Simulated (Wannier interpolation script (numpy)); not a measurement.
# Spin Hall conductivity of AgPt

AgPt, hexagonal, space group P6̄m2 (No. 187); a = 2.783 Å and c = 4.795 Å. The sum runs over 102 × 102 × 51 k-points of a Wannier model, built from a PBE run with spin–orbit coupling in Quantum ESPRESSO on 6 × 6 × 3 points, with Fermi occupations at 300 K. The component σ^z_xy gives the flow along x of spin along z when the field points along y; the unit is (ħ/e) S/cm, and numbers given in ħ/2e are twice as large. Here x lies along a and z along c.

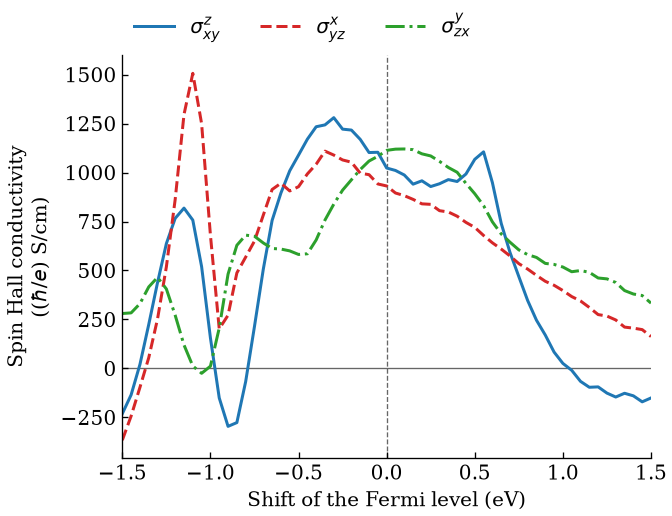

At the Fermi level the component σ^z_xy is 1020 (ħ/e) S/cm. Within 0.1 eV to either side it stays between 987 and 1100 (ħ/e) S/cm. σ^z_xy lies farthest from zero at −0.30 eV, with 1280 (ħ/e) S/cm. The unnamed code, with its own potentials, gives 1020 (ħ/e) S/cm for the same cell (σ^z_xy). Small kinks in the curve can come from the finite mesh. The other components shown are σ^x_yz = 931 and σ^y_zx = 1110 (ħ/e) S/cm at the Fermi level, so the response depends on how spin and current lie to the crystal axes. The bands are held fixed while the Fermi level moves. The sum holds the intrinsic contribution only, without scattering. Whether AgPt takes this structure at room conditions isn't tested here.

Unless a measurement is named, the values are calculated.

Measured cost of this study's runs, whether or not they are used above (PBE, spin-orbit, AgPt, 2 atoms, cutoff 966 eV), on shared hosts:

| program | run | k-mesh | hardware | wall time |
| --- | --- | --- | --- | --- |
| Quantum ESPRESSO's pw.x | SCF | 9×9×5 | 4 MPI ranks of Arm Neoverse V1 | 45 s |
| Quantum ESPRESSO's pw.x | states at fixed density | 6×6×3 | 4 MPI ranks of Arm Neoverse V1 | 3 min |
| Wannier interpolation script | sums over meshes up to 102×102×51 | 6×6×3 | 4 threads of Arm Neoverse V1 | 67 s |

Each time is that of one step. Some steps read the files of earlier runs, which need not all be listed here.
